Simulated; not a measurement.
# Surface and inner atoms of Mo: density of states

A free-standing slab of Mo with (211) faces, 12 atomic layers thick. A PBEsol calculation by the program (a plane-wave cutoff of 420 eV and 22 × 22 × 1 k-points). Curves are smoothed (Gaussian, σ = 0.15 eV).

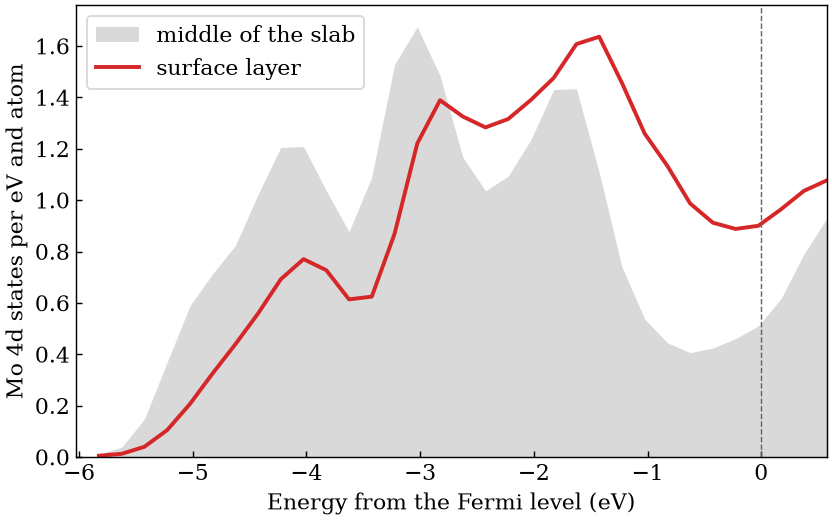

In the range drawn the filled Mo 4d states of a surface atom lie at −2.20 eV on average, those of an atom in the middle of the slab at −2.81 eV. At the Fermi level the surface atom has 0.91 Mo 4d states per eV, the inner one 0.52.

So thin a slab has no true bulk in its middle.

Measured cost: 66 s on 4 threads of Intel Xeon Platinum 8488C (Sapphire Rapids), shared host (SCF, states at listed k-points, fields at the nuclei and DOS, PBEsol, Mo, 12 atoms, k-mesh 22×22×1, cutoff 420 eV).
